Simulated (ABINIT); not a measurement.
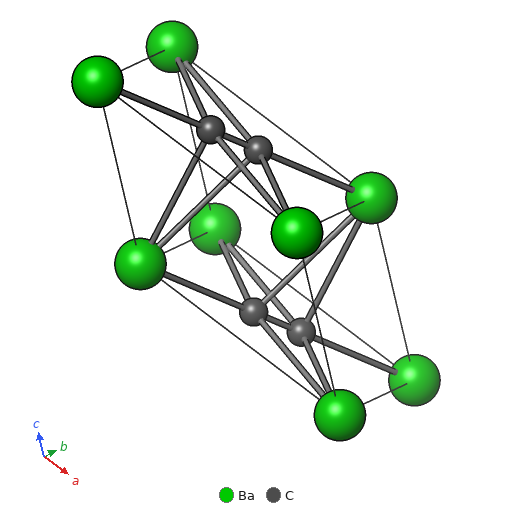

System: BaC₂, space group I4/mmm (No. 139). The picture shows the cell.

The given structure:
```xyz
3
Lattice="-2.2035 2.2035 3.6345 2.2035 -2.2035 3.6345 2.2035 2.2035 -3.6345" Properties=species:S:1:pos:R:3 pbc="T T T"
Ba    0.0000    0.0000    0.0000
C     0.0000    0.0000    3.0020
C     0.0000    0.0000    4.2670
```

Method: Born effective charges by linear response at the zone centre, in units of the proton charge, Cartesian axes of the given cell; plane-wave DFT, no spin polarisation (ABINIT 10.8.3). Level: RPBE.

- k mesh: 4×4×4
- occupations: fixed
- potentials: PseudoDojo NC SR PBE v0.4.1 standard
- wave cutoff: 843.6 eV
- program settings: cutoff over hint 0.76

Describe the result: the mean Born effective charge of each atom. The cases: Ba; C 1; C 2.

The largest in size is that of Ba, 2.51 e, and the charges add up to 0.00 e. The diagonal components of each atom differ by at most 0.05 e.

```tsv
atom	mean Born effective charge (e)	Born charge xx (e)	Born charge zz (e)
Ba	2.511	2.527	2.479
C 1	-1.256	-1.264	-1.240
C 2	-1.256	-1.264	-1.240
```

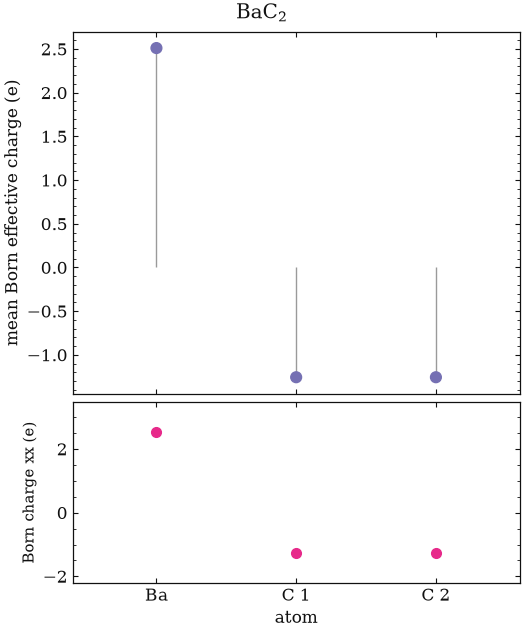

Caveats: coarse k mesh; cutoff too low for stress; dojo041 ba apart from other sets; spin-orbit coupling left out, heavy elements; the cutoff is too low for a sound stress, which is left out; this release of the barium file is off.

A run of the ABINIT calculation behind this (3 atoms in its input) took 65 s of wall time on 4 MPI ranks of Arm Neoverse V2. The host was shared with other jobs.
